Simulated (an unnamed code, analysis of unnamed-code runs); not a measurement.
# The substitutional impurity F_O in MgO (Fm-3m) at charge +1, part 2 of 2

How does the lattice of MgO (Fm-3m) respond to F_O at charge +1, and which states lie at the filling edge? The model is a cell of 54 host atoms with 1 O taken out and 1 F put in.

unnamed code; plane-wave PAW DFT, PBEsol; relaxation and single points of a defect supercell at fixed charge in a uniform background.

So far: The structure; Relaxing the atoms, PBEsol.

## Step 3: Single point on the relaxed structure

Level of this step: plane-wave PAW DFT, PBEsol; single point of a charged defect supercell on the structure relaxed with PBEsol; PAW set soft_1 (unnamed code).

Defect states can disperse in a cell of this size, so the energy is taken again at a 2×2×2 shifted mesh, on the relaxed structure. This run also reports how far each state near the gap is spread.

The sampling is now a 2×2×2 shifted mesh.

Contents of qp1.point/input.yaml:

```yaml
crystal:
  checkpoint: "../qp1.relax_smeared.run"
  host: checkpoint
total_charge: 1
basis:
  ecutwfc: 420
  xc_grid: 2
hamiltonian:
  xc: pbesol
  pseudopotentials: { kind: paw, paw: { folder: soft_1 }, xc_functional: pbe }
kpoints:
  mp_grid: { grid: [2, 2, 2], shift: [0.5, 0.5, 0.5] }
scf:
  occupations: { method: fermi_dirac, width: 0.01 }
  max_iter: 60
output:
  forces: true
  eigenvalues: true
  charged_corrections:
    epsilon: 3.24
    static_epsilon: 10.37
    defect_position: [0.5, 0.5, 0.5]
  eigenstates: { localisation: true }
  populations: true
  band_densities: [{ bands: [v1, v1] }, { bands: [c1, c1] }]
  write_density: true
  write_potential: true
  volumetric_format: npy
checkpoint:
  read: "../qp1.relax_smeared.run"
  write: "../qp1.point.run"
  compress: false
  write_wavefunctions: false
  write_every: 100000
```

On the command line:

```sh
dft run input.yaml --threads 4 --pin off --max-ram 11304MiB --backend cpu --events-out ev --progress --plain --runs-dir out
```

Numbers of over 12 decimals in the logs are rounded to 6 here.

The program printed:

```text
[...]
Warning: the atoms were moved onto the symmetric positions of the space group found under crystal.symmetry.tolerance 1.0e-5 (fractional; [...]
Warning: at least one further symmetry operation maps every atom of the structure, as the run holds it, onto an atom to within 2.64e-5 (fractional), and is not used: no operation is sought that the atoms, as the run holds them, miss by more than 2.00e-5, [...]
Warning: 24 further operations each map every atom onto an atom to within the bar at which the run's group was sought, crystal.symmetry.tolerance = 1.0e-5 (fractional) or twice it, and were not used: together with those that the run uses (6 unitary) they do [...]
Warning: crystal.symmetry: narrowed to the stabiliser of the k-point mesh — unitary ops 6 → 2; [...]
Warning: checkpoint.read: the run can stay near the saved state's solution: 50 site(s) moved relative to the saved geometry (max |Δs| = 4.450e-6 fractional); [...]
crystal.checkpoint: the structure is that of <dir>, a `relax` run, at its step 5: its result, under pbesol at a charge of 1 e; 54 atoms read, 0 with a starting moment; crystal.structure_sha256 for this input is
[...]
Crystal: 54 atoms, lattice volume = 505.423 Å³
Basis set: ecut = 420 eV, 9841 PW (Γ), exchange–correlation on 120×120×120 points (8 copies of the dense FFT grid, shifted against one another)
Bands: 270, of which v1, the nominal top of the filled ones, is band 216 counted from 1 (215 counted from 0)
Symmetry: 2 space group operations
k-points: 3 of 8 (time reversal used)
[...]
iter 1 solved again at ethr=2.58e-5 eV; its pass at ethr=3.10e-3 eV (dr2=1.11e-1 eV) is discarded
[...]
SCF iter   7: F=-67098.414790 eV  HF=-67098.414790 eV  |F-HF|=9.47e-9  |Δ(HF+E_count)|=   1.35e-7  Δρ=3.90e-6  dr2=3.54e-8  ethr=2.31e-11  ⟨swp⟩=8.7  Hψ=5407  notcnv=0
SCF 1 converged in 7 iterations: F = -67098.414790 eV  dr2 = 3.54e-8
[...]
SCF converged after 7 iterations
Free energy (F): -67098.414790 eV
[...]
Internal energy: -67098.414790 eV  (E = F + TS)
E sigma→0 (E₀):  -67098.414790 eV
Fermi energy:    10.345535 eV
[...]
--- Forces (eV/Å), atoms counted from 1 ---
  atom   1  Mg    -0.00000654    -0.00000654     0.00000674
  atom   2  O     -0.00056864    -0.00056864    -0.00047694
  [... 19 atoms left out ...]
  atom  22  O     -0.00921826    -0.00011131    -0.00921821
  [... 3 atoms left out ...]
  atom  26  O     -0.00920662    -0.00920662    -0.00011207
  [... 1 atom left out ...]
  atom  28  F     -0.00022994    -0.00022994     0.00022965
  atom  29  Mg    -0.00002305    -0.00002305     0.03227526
  [... 3 atoms left out ...]
  atom  33  Mg    -0.00011195     0.03239934    -0.00003819
  [... 1 atom left out ...]
  atom  35  Mg    -0.03227380     0.00012689     0.00002277
  [... 8 atoms left out ...]
  atom  44  O     -0.00918350     0.00007152     0.00918323
  atom  45  Mg     0.03239934    -0.00011195    -0.00003819
  [... 1 atom left out ...]
  atom  47  Mg     0.00012689    -0.03227380     0.00002277
  [... 3 atoms left out ...]
  atom  51  Mg     0.00003793     0.00003793    -0.03239782
  [... 3 atoms left out ...]
  max |Σ_I F_I| component: 1.48e-5 eV/Å
--- Charged-cell corrections in eV (Makov–Payne, q = +1.000 e, ε = 3.240 of the electrons, 10.370 with the ions) ---
[...]
E_corr1          = +0.805746  (monopole, q²α_M/2εL)
  F Makov-Payne    = n/a  (the rows are of the electrons' constant alone; dft place-levels tells what screens the charge)
[...]
--- Band table (eV) ---
[...]
[... further k-points left out ...]
--- Löwdin populations: 54 sites ---
  site symbol       q [e]
     0     Mg      8.4617
     1      O      7.3724
  [... 19 atoms left out ...]
    21      O      7.3712
  [... 3 atoms left out ...]
    25      O      7.3712
  [... 1 atom left out ...]
    27      F      7.7376
    28     Mg      8.4613
  [... 3 atoms left out ...]
    32     Mg      8.4613
  [... 1 atom left out ...]
    34     Mg      8.4613
  [... 8 atoms left out ...]
    43      O      7.3712
    44     Mg      8.4613
  [... 1 atom left out ...]
    46     Mg      8.4613
  [... 3 atoms left out ...]
    50     Mg      8.4613
  [... 3 atoms left out ...]
  spilling = 0.009082 (of n_electrons = 432.000000)
--- Band densities, each state counted as filled ---
  window                                       electrons  max residual (eV)  cut levels
  bands: [v1, v1]                               2.000000             2.0e-9           1
  bands: [c1, c1]                               2.000000             6.1e-5           0
```

Elapsed: 29 s, on 4 threads of Arm Neoverse V1, shared host; peak memory 2.1 GiB; 1.9 min of CPU time.

The column dr2 measures how far the density is from self-consistency, as an energy; F and HF (Harris–Foulkes) agree once it is small.

Under PBEsol at a 2×2×2 shifted mesh the largest force component on this structure is 0.03 eV/Å.

States next to the filling edge at the first k-point, on the run's own zero (eigenstates.tsv). The participation number counts the atoms that a state is spread over, of 54; bands count from 0.

| spin | band | energy (eV) | occupation | participation | largest share on | share |
| --- | --- | --- | --- | --- | --- | --- |
| both | 210 | 7.420 | 2.00 | 22.3 | O2 | 0.07 |
| both | 211 | 7.437 | 2.00 | 27.4 | O2 | 0.07 |
| both | 212 | 7.576 | 2.00 | 27.5 | O2 | 0.05 |
| both | 213 | 7.576 | 2.00 | 27.5 | O2 | 0.05 |
| both | 214 | 7.851 | 2.00 | 27.9 | O4 | 0.05 |
| both | 215 | 7.851 | 2.00 | 27.9 | O8 | 0.05 |
| both | 216 | 12.834 | 0.00 | 49.8 | F28 | 0.05 |
| both | 217 | 14.689 | 0.00 | 40.9 | F28 | 0.08 |
| both | 218 | 15.193 | 0.00 | 43.3 | F28 | 0.08 |
| both | 219 | 15.569 | 0.00 | 50.7 | O26 | 0.03 |
| both | 220 | 15.569 | 0.00 | 50.7 | O10 | 0.03 |

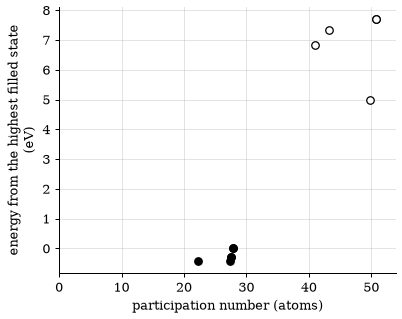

States next to the filling edge at the first k-point: energy against spread. Filled marks are occupied, open marks empty.

Under PBEsol at the first k-point of a 2×2×2 shifted mesh, the highest filled state is spread over 28 of 54 atoms, and the lowest empty one, 4.98 eV above it, is spread over 50 of 54 atoms.

Löwdin populations of the atoms near the centre, and their excess over far atoms of the same element, which can also hold differences between inequivalent host sites (the log counts sites from 0):

| atom | distance from the centre (Å) | electrons | excess |
| --- | --- | --- | --- |
| F28 | 0.01 | 7.738 | - |
| Mg45 | 2.21 | 8.461 | -0.008 |
| Mg33 | 2.21 | 8.461 | -0.008 |
| Mg29 | 2.21 | 8.461 | -0.008 |
| Mg51 | 2.21 | 8.461 | -0.008 |
| Mg47 | 2.21 | 8.461 | -0.008 |
| Mg35 | 2.21 | 8.461 | -0.008 |
| O26 | 2.95 | 7.371 | -0.005 |

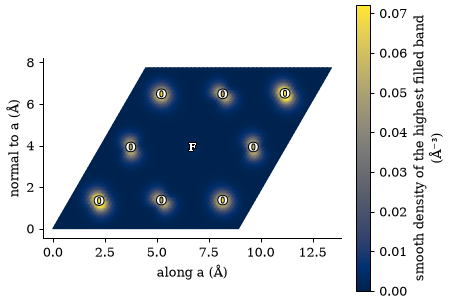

Smooth density of the highest filled band in the ac plane at fractional y = 0.500, through the centre, with atoms of O and F within 0.45 Å of it.

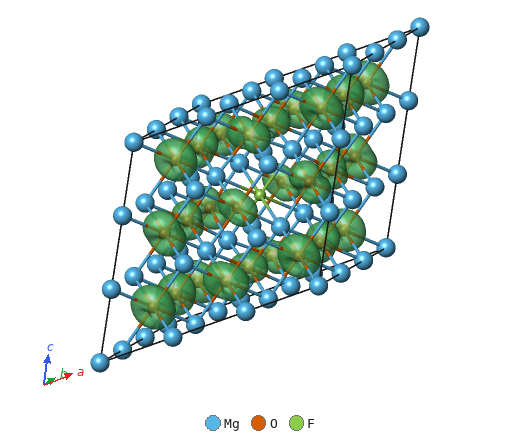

Surface of smooth density of the highest filled band = 0.01 Å⁻³, which holds about 70 % of the integral of its size. Bonds to atoms that aren't drawn are left out.

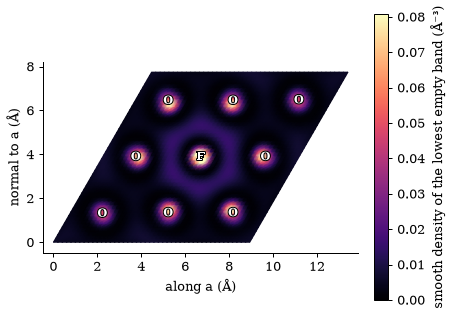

Smooth density of the lowest empty band in the ac plane at fractional y = 0.500, through the centre, with atoms of O and F within 0.45 Å of it.

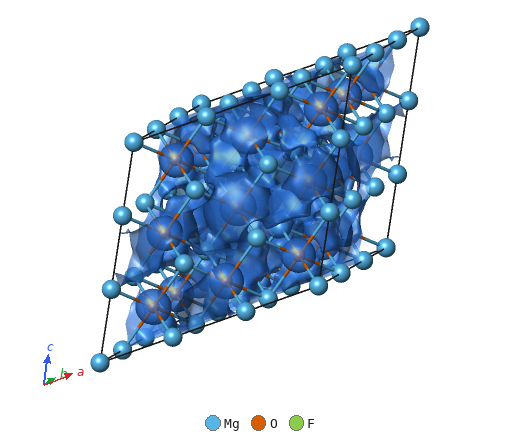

Surface of smooth density of the lowest empty band = 0.0032 Å⁻³, which holds about 70 % of the integral of its size. Bonds to atoms that aren't drawn are left out.

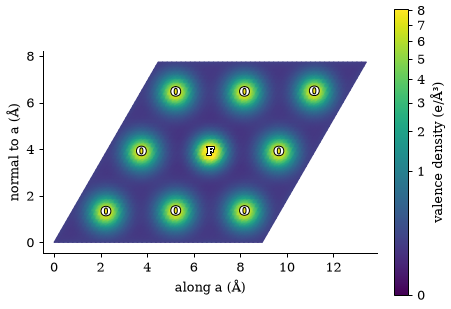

Valence density in the ac plane at fractional y = 0.500, through the centre, with atoms of O and F within 0.45 Å of it. It is the smooth field of the valence electrons, not physical close to the nuclei. The colour scale is stretched toward low values.

From the caveats of place-levels on the PBEsol run of this state at a 2×2×2 shifted mesh, each cut to its opening words:

- charge +1: it parts from the run at its places by a charge that spreads by about 2.2 Å along one vector (1.3 Å or more is wide), by its potential at epsilon 3.24, taken [...]
- charge +1: its alignment with the host at atomic sites is doubtful: the cell is too small to show whether the defect's potential has decayed: take a larger one

## Step 4: Outcome

```
charge                                                                 : +1
total moment                                                           : none, the run has no spin polarisation
energy gained in the first finished relaxation of this state as set up : 1.36 eV, from the randomly displaced start
largest displacement from the ideal sites                              : 0.10 Å
neighbours of F28                                                      : Mg 2.21, Mg 2.21, Mg 2.21, Mg 2.21, Mg 2.21, Mg 2.21 Å
move of F28 off its site                                               : 0.00 Å
highest filled state at the first k-point                              : spread over 28 of 54 atoms
lowest empty state at the first k-point                                : 4.98 eV above it, spread over 50 of 54 atoms
```

**Reading.** At charge +1 the cell relaxes by 1.36 eV from its start (a figure that depends in part on that start) in its first finished relaxation; after the last one (PBEsol) atoms stand up to 0.10 Å from the ideal sites; at the first k-point the highest filled state is spread over 28 of 54 atoms and the lowest empty one lies 4.98 eV above it. place-levels (PBEsol) holds charge +1 at 0 μB, and puts (+1/0) at 4.65 eV (with band filling) above the valence top, with a gap of 4.62 eV. The energy fell by 1.364 eV from the randomly displaced start; against the sites as typed, Mg51 ends farthest off, by 0.10 Å, once the mean shift is taken out. Against a neutral run at the same places, place-levels reads the difference in charge as wide (2.17 Å where it is widest against the cell, wide from 1.26 Å); the carrier so read can be that of either run. Limits: the images are only 8.9 Å apart; PBEsol makes the gap too small and tends to spread out bound carriers.

[Logs are printed without paths, hosts, clocks, repeated set-up lines and the standing remarks that a program may print on its own settings, such as how far it seeks lower states.]

[Hosts, paths, dates, database ids (printed as entryN), source tags and the programs' standing remarks are cut or masked in the printed files.]

[A defect's name tells the site on which it was built; relaxed atoms can leave that site.]

[For some hosts the program warned that the k-mesh of the response run may be too coarse for force constants and the static dielectric constant; such warnings are not shown here.]
